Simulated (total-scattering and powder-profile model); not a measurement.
# CaTiO₃: one structure, two pair distribution functions

CaTiO₃ in the orthorhombic space group Imma, a = 5.429 Å, b = 7.614 Å and c = 5.445 Å (computed by DFT). Both functions were computed from this structure, cut at Q = 30 Å⁻¹.

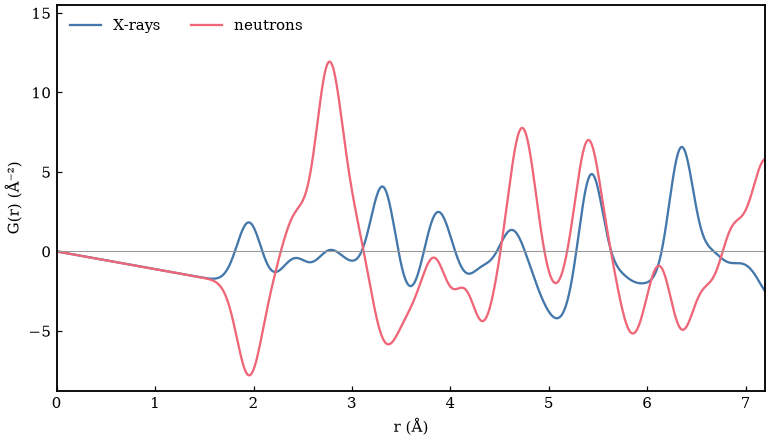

Every pair of atoms contributes at the same distance to both curves, but not with the same weight, since it counts by the product of what both atoms scatter. Ca–Ti pairs, nearest at 3.27 Å, have a weight of 2.53 with X-rays and −1.16 with neutrons (1 would be a pair of average scatterers). With a negative weight such pairs lower the curve where they lie. X-rays weigh atoms by their electrons (Ti 22, Ca 20 and O 8), neutrons by nuclear scattering lengths (Ti −3.4 fm, Ca 4.7 fm and O 5.8 fm). The run says nothing on whether this crystal structure is the stable one.
